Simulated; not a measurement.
**BH₂− (singlet): one geometry, many settings at angle H2–B1–H3 = 180.0°**

What do other methods and options give for BH₂− (singlet) at this geometry, and how long do they take?

Method: the settings change from run to run; program: unnamed code, Gaussian basis.

7 further runs of the same task are left out: 5 that didn't finish, 2 set aside as unsound or not needed.

## (1) The geometry

The geometry derives from a PBE0/def2-TZVPD stationary point (not a proven minimum). One angle is set to the value named; bond lengths are kept.

3 atoms, charge -1, spin multiplicity 1.

Atoms are counted from 1 here; the program's logs count them from 0.

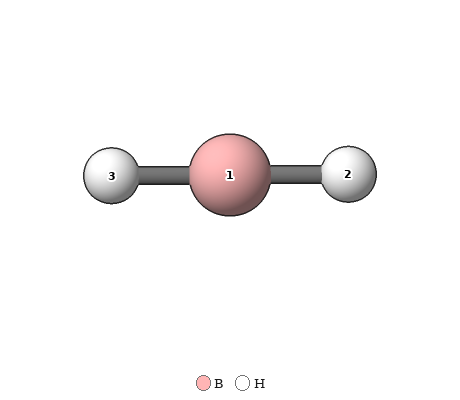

The geometry (boron pink, hydrogen white); atoms are numbered from 1 in the order of the file.

## (2) MRCISD+Q(4,5)/def2-SVP

The input, in.yaml:

```yaml
crystal:
  periodic: [false, false, false]
  atoms:
    - {symbol: B, position_ang: [0.000000, 0.000000, 0.000000]}
    - {symbol: H, position_ang: [0.000000, 0.000000, -1.247119]}
    - {symbol: H, position_ang: [0.000000, 0.000000, 1.247119]}
basis:
  gaussian: {orbitals: def2-SVP}
total_charge: -1
correlation: {method: fic_mrcisd_q, electrons: outside_noble_gas, active_space: {window: {electrons: 4, orbitals: 5}}}
scf: {lower_state_search: off}
```

Launch:

```bash
$ dft run in.yaml --threads 1 --pin off --events-out ev --progress --plain --max-ram 2393MiB
```

Standard output, cut to the lines that bear on the results:

```text
Functional definition: HF
  name "HF"
  cite "Fock, Z. Phys. 61, 126 (1930) doi:10.1007/BF01340294"
  parent pbe
[...]
250 factors; integrals over basis functions are off by at most 1.2e-3 eV
[...]
mean field -697.03290582 eV, -25.6154868231 hartree, gradient 1.4e-6 eV, S^2 0.000000; 0 other end points of the search recorded, 0 dependent functions left out
reference -697.03290582 eV, -25.6154868231 hartree; 4, 4 occupied and 20, 20 virtual orbitals, 250 factors
state -698.08603991 eV, -25.6541887870 hartree
contracted CI cycle   1: correlation 0.00000000 eV, 0.0000000000 hartree, residual 1.17e1 eV
contracted CI cycle   2: correlation -2.19872044 eV, -0.0808014858 hartree, residual 2.46e0 eV
contracted CI cycle   3: correlation -2.31239301 eV, -0.0849788758 hartree, residual 7.05e-1 eV
contracted CI cycle   4: correlation -2.32187993 eV, -0.0853275137 hartree, residual 2.07e-1 eV
contracted CI cycle   5: correlation -2.32257010 eV, -0.0853528768 hartree, residual 6.48e-2 eV
contracted CI cycle   6: correlation -2.32263544 eV, -0.0853552781 hartree, residual 2.32e-2 eV
contracted CI cycle   7: correlation -2.32264379 eV, -0.0853555848 hartree, residual 7.76e-3 eV
contracted CI cycle   8: correlation -2.32264490 eV, -0.0853556259 hartree, residual 2.74e-3 eV
contracted CI cycle   9: correlation -2.32264503 eV, -0.0853556306 hartree, residual 9.44e-4 eV
contracted CI cycle   1: correlation 0.00000000 eV, 0.0000000000 hartree, residual 1.17e1 eV
contracted CI cycle   2: correlation -2.19872044 eV, -0.0808014858 hartree, residual 2.46e0 eV
contracted CI cycle   3: correlation -2.31239301 eV, -0.0849788758 hartree, residual 7.05e-1 eV
contracted CI cycle   4: correlation -2.32187993 eV, -0.0853275137 hartree, residual 2.07e-1 eV
contracted CI cycle   5: correlation -2.32257010 eV, -0.0853528768 hartree, residual 6.48e-2 eV
contracted CI cycle   6: correlation -2.32263544 eV, -0.0853552781 hartree, residual 2.32e-2 eV
contracted CI cycle   7: correlation -2.32264379 eV, -0.0853555848 hartree, residual 7.76e-3 eV
contracted CI cycle   8: correlation -2.32264490 eV, -0.0853556259 hartree, residual 2.74e-3 eV
contracted CI cycle   9: correlation -2.32264503 eV, -0.0853556306 hartree, residual 9.44e-4 eV
state -698.08603991 eV, -25.6541887870 hartree; corrected -700.51894253 eV, -25.7435963090 hartree
Total energy: -700.51894253 eV, -25.7435963090 hartree
Checks for a lower state left out: stability, starts, cluster_reference, orbital_swaps, neighbouring_geometries, increment
```

Wall time 0.66 s (1 thread of Arm Neoverse V1, shared host).

From the report: 28 determinants; active occupations 1.97, 1.00, 1.00, 0.02, 0.01.

## (3) MP2 on UHF/6-31G*

The input, in.yaml:

```yaml
crystal:
  periodic: [false, false, false]
  atoms:
    - {symbol: B, position_ang: [0.000000, 0.000000, 0.000000]}
    - {symbol: H, position_ang: [0.000000, 0.000000, -1.247119]}
    - {symbol: H, position_ang: [0.000000, 0.000000, 1.247119]}
basis:
  gaussian: {orbitals: "6-31G*"}
total_charge: -1
magnetization: {spin_polarized: true, initial_magnetization: 0}
correlation: {method: mp2, electrons: all}
accuracy: high
```

The command is unchanged.

Standard output:

```text
Functional definition: HF
  name "HF"
  cite "Fock, Z. Phys. 61, 126 (1930) doi:10.1007/BF01340294"
  parent pbe
  exchange = exact_x
  correlation = 0
343 factors; integrals over basis functions are off by at most 2.7e-9 eV
mean field evaluation 1: about -695.7746 eV, gradient 8.3e0 eV
mean field evaluation 2: about -695.7743 eV, gradient 8.3e0 eV
mean field evaluation 4: about -696.5702 eV, gradient 4.9e-1 eV
mean field evaluation 8: about -696.5728 eV, gradient 2.9e-4 eV
mean field evaluation 16: about -697.8158 eV, gradient 7.6e-1 eV
mean field evaluation 32: about -696.5728 eV, gradient 2.4e-9 eV
mean field evaluation 64: about -697.8259 eV, gradient 4.6e-3 eV
mean field -697.82588927 eV, -25.6446284271 hartree, gradient 1.0e-8 eV, S^2 1.003298; 7 other end points of the search recorded, 0 dependent functions left out
reference -697.82588927 eV, -25.6446284271 hartree; 4, 4 occupied and 15, 15 virtual orbitals, 343 factors
second order -2.01782389 eV of doubles, -0.00000000 eV of singles
Total energy: -699.84371315 eV, -25.7187820873 hartree
```

Run time: 0.18 s. Hardware: 1 thread of Arm Neoverse V1, shared host.

From the report: ⟨S²⟩ of the determinant 1.003 (pure singlet: 0.00). The determinant is far from a pure spin state, so its energy mixes those of several spin states (harmless only where they are near-degenerate, as at dissociation).

## (4) CCSD/pcseg-2

Changes to in.yaml since step 3:

```diff
@@ -7,6 +7,7 @@
 basis:
-  gaussian: {orbitals: "6-31G*"}
+  gaussian: {orbitals: pcseg-2}
 total_charge: -1
 magnetization: {spin_polarized: true, initial_magnetization: 0}
-correlation: {method: mp2, electrons: all}
+hamiltonian: {xc: {name: r2SCAN}}
+correlation: {method: ccsd, electrons: outside_noble_gas}
 accuracy: high
```

The command is unchanged.

Standard output, cut to the lines that bear on the results:

```text
Functional definition: r2SCAN
  name "r2SCAN"
  cite "Furness, Kaplan, Ning, Perdew & Sun, J. Phys. Chem. Lett. 11, 8208 (2020) doi:10.1021/acs.jpclett.0c02405"
  cite "Furness, Kaplan, Ning, Perdew & Sun, J. Phys. Chem. Lett. 11, 9248 (2020) doi:10.1021/acs.jpclett.0c03077"
  parent r2scan
[...]
827 factors; integrals over basis functions are off by at most 3.0e-9 eV
[...]
mean field -705.01129845 eV, -25.9086873443 hartree, gradient 1.3e-8 eV, S^2 1.005182; 6 other end points of the search recorded, 0 dependent functions left out
1 core orbitals not correlated: weight in the atoms' cores, before any rotation towards them, 1.000 or more for the frozen orbitals, at most 0.000 for the correlated occupied ones
reference -699.26530285 eV, -25.6975259005 hartree; 3, 3 occupied and 54, 54 virtual orbitals, 827 factors
second order -2.92105897 eV of doubles, -0.05043034 eV of singles
cycle   1  -3.31704195 eV  change   -3.5e-1 eV  update   5.4e-2
[...]
cycle  25  -3.56403007 eV  change  -4.5e-10 eV  update  5.4e-10
WARN: the results are in doubt because among natural orbitals full CI differs from the method by +0.809 eV
Total energy: -702.82933291 eV, -25.8285015897 hartree
In doubt: among natural orbitals full CI differs from the method by +0.809 eV
```

It took 14 s on 1 thread of Arm Neoverse V1, shared host; peak memory 0.26 GiB.

From the report: ⟨S²⟩ of the determinant 1.005 (pure singlet: 0.00); correlation -3.5640 eV; T1 0.010; largest double amplitude 0.21. The determinant is far from a pure spin state, so its energy mixes those of several spin states (harmless only where they are near-degenerate, as at dissociation). The orbitals are Kohn-Sham ones, so correlation energy and T1 don't compare with those on Hartree-Fock orbitals. Mind the lines of doubt at the end of the log.

## (5) CCSDT(Q)/aug-cc-pVDZ

The input, in.yaml:

```yaml
crystal:
  periodic: [false, false, false]
  atoms:
    - {symbol: B, position_ang: [0.000000, 0.000000, 0.000000]}
    - {symbol: H, position_ang: [0.000000, 0.000000, -1.247119]}
    - {symbol: H, position_ang: [0.000000, 0.000000, 1.247119]}
basis:
  gaussian: {orbitals: aug-cc-pVDZ}
total_charge: -1
magnetization: {spin_polarized: true, initial_magnetization: 0}
hamiltonian: {xc: {name: PBE0}, pseudopotentials: {relativity: scalar}}
correlation: {method: ccsdt_q, electrons: valence}
```

Same command.

Standard output, cut to the lines that bear on the results:

```text
Functional definition: PBE0
  name "PBE0"
  cite "Adamo & Barone, J. Chem. Phys. 110, 6158 (1999) doi:10.1063/1.478522"
  cite "Perdew, Burke & Ernzerhof, Phys. Rev. Lett. 77, 3865 (1996) doi:10.1103/PhysRevLett.77.3865"
  parent pbe
[...]
641 factors; integrals over basis functions are off by at most 1.2e-7 eV
[...]
mean field -704.41861430 eV, -25.8869066034 hartree, gradient 2.9e-6 eV, S^2 1.003685; 12 other end points of the search recorded, 0 dependent functions left out
1 core orbitals not correlated: weight in the atoms' cores, before any rotation towards them, 1.000 or more for the frozen orbitals, at most 0.000 for the correlated occupied ones
reference -699.50321214 eV, -25.7062689060 hartree; 3, 3 occupied and 37, 37 virtual orbitals, 641 factors
second order -2.70622646 eV of doubles, -0.06105600 eV of singles
cycle   1  -3.18399672 eV  change   -4.2e-1 eV  update   6.3e-2
[...]
cycle  22  -3.72981955 eV  change   -3.2e-7 eV  update   3.2e-7
perturbative correction -0.03629541 eV, -0.0013338318 hartree
WARN: the results are in doubt because among natural orbitals full CI differs from the method by +0.743 eV
Total energy: -703.26932711 eV, -25.8446710782 hartree
Relativity: scalar
In doubt: among natural orbitals full CI differs from the method by +0.743 eV
```

Wall time 20 s (1 thread of Arm Neoverse V1, shared host); peak memory 0.26 GiB.

From the report: ⟨S²⟩ of the determinant 1.004 (pure singlet: 0.00); correlation -3.7661 eV; T1 0.015; largest double amplitude 0.49. The determinant is far from a pure spin state, so its energy mixes those of several spin states (harmless only where they are near-degenerate, as at dissociation). The orbitals are Kohn-Sham ones, so correlation energy and T1 don't compare with those on Hartree-Fock orbitals. The program marks this result as in doubt; its last lines say why.

## (6) CCSDT on UHF/6-31++G**

The input, in.yaml:

```yaml
crystal:
  periodic: [false, false, false]
  atoms:
    - {symbol: B, position_ang: [0.000000, 0.000000, 0.000000]}
    - {symbol: H, position_ang: [0.000000, 0.000000, -1.247119]}
    - {symbol: H, position_ang: [0.000000, 0.000000, 1.247119]}
basis:
  gaussian: {orbitals: "6-31++G**"}
total_charge: -1
magnetization: {spin_polarized: true, initial_magnetization: 0}
correlation: {method: ccsdt, electrons: all}
accuracy: high
scf: {lower_state_search: off}
output: {forces: true}
```

Launched as before.

Standard output, cut to the lines that bear on the results:

```text
Functional definition: HF
  name "HF"
  cite "Fock, Z. Phys. 61, 126 (1930) doi:10.1007/BF01340294"
  parent pbe
[...]
537 factors; integrals over basis functions are off by at most 3.4e-9 eV
[...]
mean field -699.31407814 eV, -25.6993183595 hartree, gradient 7.7e-8 eV, S^2 1.001777; 2 other end points of the search recorded, 0 dependent functions left out
reference -699.31407814 eV, -25.6993183595 hartree; 4, 4 occupied and 27, 27 virtual orbitals, 537 factors
second order -2.49203293 eV of doubles, -0.00000000 eV of singles
cycle   1  -2.87006733 eV  change   -3.8e-1 eV  update   6.4e-2
[...]
cycle  28  -3.49637191 eV  change  -3.0e-10 eV  update  4.2e-10
WARN: these amplitudes may be one of several solutions (largest doubles amplitude 0.55, level shift 0.00 eV)
[...]
Total energy: -702.81045005 eV, -25.8278076572 hartree
Atom 0 at     0.000000     0.000000     0.000000 Å, force    -0.000000     0.000000     0.000000 eV/Å
Atom 1 at     0.000000     0.000000    -1.247119 Å, force     0.000000    -0.000000     1.447239 eV/Å
Atom 2 at     0.000000     0.000000     1.247119 Å, force    -0.000000     0.000000    -1.447239 eV/Å
Dipole moment:    -0.000000     0.000000    -0.000000 e Å
Checks for a lower state left out: starts, cluster_reference, orbital_swaps, neighbouring_geometries, increment
```

It took 36 s on 1 thread of Arm Neoverse V1, shared host; peak memory 0.39 GiB.

From the report: ⟨S²⟩ of the determinant 1.002 (pure singlet: 0.00); correlation -3.4964 eV; T1 0.017; largest double amplitude 0.55. The determinant is far from a pure spin state, so its energy mixes those of several spin states (harmless only where they are near-degenerate, as at dissociation). The report flags that the cluster equations may have other roots.

## (7) All runs side by side

 † marks a result that the program doubts.

```csv
level,correlated,functions,energy (eV),time
"MRCISD+Q(4,5)/def2-SVP",outside noble gas,24,-700.5189,0.66 s
MP2 on UHF/6-31G*,all,19,-699.8437,0.18 s
CCSD/pcseg-2 (on r2SCAN orbitals) †,outside noble gas,58,-702.8293,14 s
"CCSDT(Q)/aug-cc-pVDZ (on PBE0 orbitals, relativity set) †",valence,41,-703.2693,20 s
CCSDT on UHF/6-31++G** †,all,31,-702.8105,36 s
```

## (8) Outcome

```
quantity                           value
    runs                               5
quickest       MP2 on UHF/6-31G*, 0.18 s
 slowest  CCSDT on UHF/6-31++G** †, 36 s
```

Total energies in different bases, with other cores or another treatment of relativity can't be set against each other. CCSDT on UHF/6-31++G** † took 200 times as long as MP2 on UHF/6-31G*; the jobs differ in more than the method.
